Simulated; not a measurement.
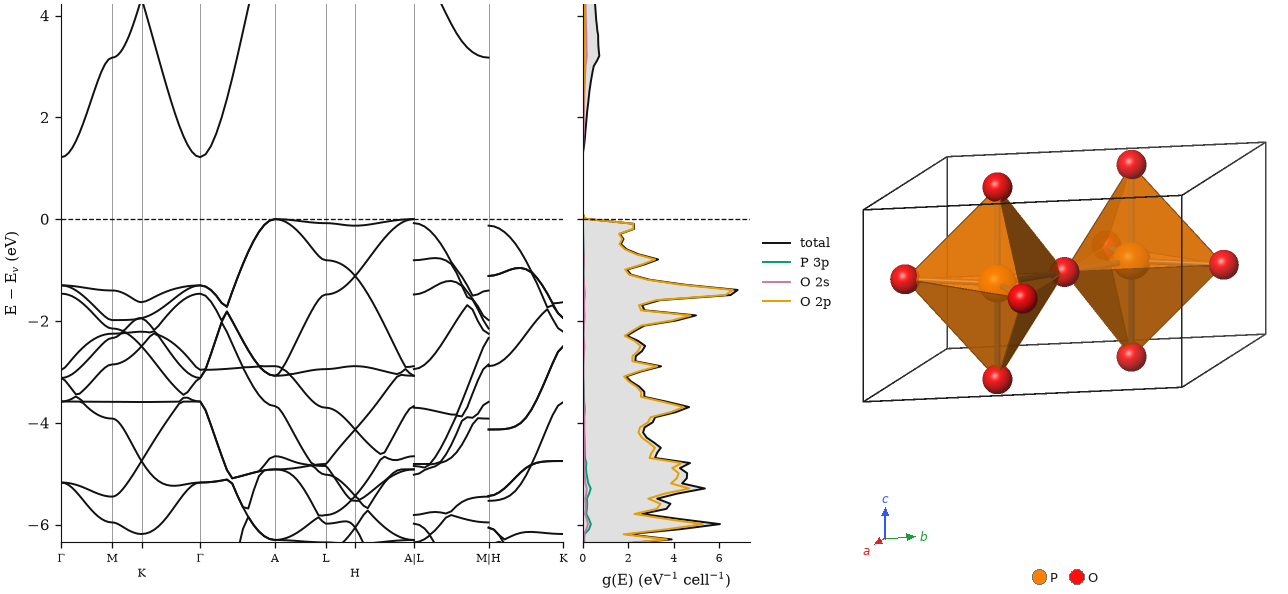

Band structure and density of states, beside the structure. Energies are counted from the top of the valence band. The partial curves are projected on Löwdin-orthogonalised atomic shells.

Input of the run:

```
crystal:
  lattice:
    - [5.562361683, 0.0, 0.0]
    - [-2.7811808415, 4.8171465225, 0.0]
    - [0.0, 0.0, 3.2778118085]
  atoms:
    - { symbol: P, position: [0.3333333333, 0.6666666667, 0.5] }
    - { symbol: P, position: [0.6666666667, 0.3333333333, 0.5] }
    - { symbol: O, position: [0.3333333333, 0.6666666667, 0.0] }
    - { symbol: O, position: [0.0, 0.5, 0.5] }
    - { symbol: O, position: [0.5, 0.5, 0.5] }
    - { symbol: O, position: [0.5, 0.0, 0.5] }
    - { symbol: O, position: [0.6666666667, 0.3333333333, 0.0] }
basis:
  ecutwfc: 420
kpoints:
  mp_grid: { grid: [6, 6, 8] }
  band_path:
    path:
      - [[0.0, 0.0, 0.0], [0.5, 0.0, 0.0], [0.33333333, 0.33333333, 0.0], [0.0, 0.0, 0.0], [0.0, 0.0, 0.5], [0.5, 0.0, 0.5], [0.33333333, 0.33333333, 0.5], [0.0, 0.0, 0.5]]
      - [[0.5, 0.0, 0.5], [0.5, 0.0, 0.0]]
      - [[0.33333333, 0.33333333, 0.5], [0.33333333, 0.33333333, 0.0]]
    npoints: 14
hamiltonian:
  xc: pbe
scf:
  occupations: { method: gaussian, width: 0.02 }
  n_extra_bands: 17
output:
  forces: true
  stress: true
  eigenvalues: true
  populations: true
  dos: { projected: true, de: 0.02, nscf_kmesh: { grid: [9, 9, 12] } }
  bader: true
  write_density: true
  write_potential: true
  elf: true
  volumetric_format: npy
```

Run as:
```bash
dft run input.yaml --threads 1 --pin off --max-ram 2048MiB --backend cpu --events-out ev --progress --plain --runs-dir out
```

**Metal, semiconductor or insulator, and what is the gap?**

The material is gapped. The gap along this path is 1.22 eV and indirect, from the valence-band top at A to the conduction-band bottom at Γ; the smallest direct gap is 2.52 eV, at Γ.

**Which states form the top of the valence band?**

By projected weight, the top eV of the valence band is O 2p almost alone.

The structure is an invented one, so it need not be a known or stable phase.

Run time: the PBE single point behind this (7 atoms in its input) took 64 s on one thread of Arm Neoverse V2, with a peak memory of 0.45 GiB. The host was shared, so the time is rough. The program was a development build.
